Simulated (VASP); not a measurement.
## V: pressure against volume, fitted and tested on a withheld row

System: V, 1 V in the cell, space group Im-3m. From the study “V with r2SCAN: from relaxation to properties”.

Method: r2SCAN, zero-moment start; plane waves and PAW (V_sv) (VASP 6.6.1). Settings shared by all rows: PAW datasets (V_sv), PAW release PBE 64, 12×12×12 k-mesh, ENCUT 400 eV, ISMEAR 1, SIGMA 0.2 eV. All values are for a static lattice at zero temperature.

Each row is one run; the cell is scaled evenly and the fractional positions agree within 0.0002.

The table, with one value held back:

```
volume (Å³/atom)  pressure (GPa)
          12.443           13.33
          12.707            8.43
          12.972               ?
          13.237           -0.09
          13.501           -3.76
          13.766           -7.10
          14.031          -10.16
```

Q: Fit the rows given and predict the pressure at volume = 12.972 Å³/atom.

**Law.** The bulk modulus is B = −dP/d ln V, and it changes with volume, so the pressure is fitted as a parabola in u = ln(V/13.237). In symbols, P = c0 + c1 u + c2 u², with pressure in GPa.

**Fit.** Least squares on 6 rows gives c0 = -0.082528, c1 = -193.968 and c2 = 365.337.

| volume (Å³/atom) | u | computed | fit | computed − fit |
| --- | --- | --- | --- | --- |
| 12.443 | -0.061858 | 13.33 | 13.314 | 0.016 |
| 12.707 | -0.040863 | 8.43 | 8.454 | -0.024 |
| 13.237 | 0 | -0.09 | -0.083 | -0.007 |
| 13.501 | 0.019748 | -3.76 | -3.770 | 0.010 |
| 13.766 | 0.039186 | -7.10 | -7.122 | 0.022 |
| 14.031 | 0.058253 | -10.16 | -10.142 | -0.018 |

At V = 13.237, where u = 0, the slope gives B = −dP/d ln V = 194 GPa. The fit crosses zero pressure at u = -4.2e-4, V = 13.23 Å³/atom.

The printed pressures lie about 1.3 GPa under −dE/dV of the same runs, a sign of an unconverged basis, so the zero of this fit need not be the minimum of the energy.

**Prediction.** At volume = 12.972 Å³/atom, u = -0.020223, so the law predicts 3.989 GPa. The computed value is 3.97 GPa, 0.019 below the prediction (0.5 % of it). The row lies between fitted rows, so this is an interpolation. The miss is about equal to the rms residual of the fit, 0.017.

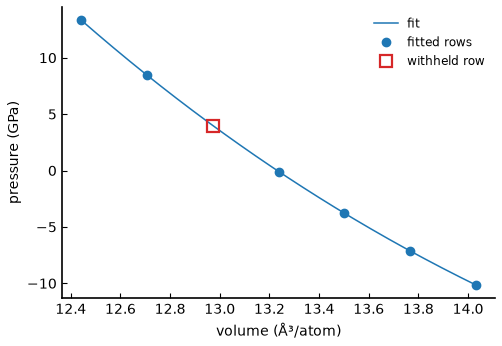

The rows, the fitted law and the withheld row.

Measured cost of this study's runs, whether or not they are used above (VASP, SCF, r2SCAN, spin-polarised, V, 1 atom, k-mesh 12×12×12, cutoff 400 eV): 7 runs, 10 to 35 s each, on 4 MPI ranks of Intel Xeon Platinum 8375C at 2.90GHz (Ice Lake), shared host.

[Lines on the potential files, build, host, timing and source positions are cut from VASP's logs without a mark.]

[Logs are printed without paths, hosts, clocks, repeated set-up lines and the standing remarks that a program may print on its own settings, such as how far it seeks lower states.]

[Hosts, paths, dates, database ids (printed as entryN), source tags and the programs' standing remarks are cut or masked in the printed files.]

[A measured line is paired with the nearest computed mode of its activity, which favours agreement.]

[In band tables of VASP the shares of atoms and orbitals are scaled to a sum of 1 inside the atoms' spheres.]
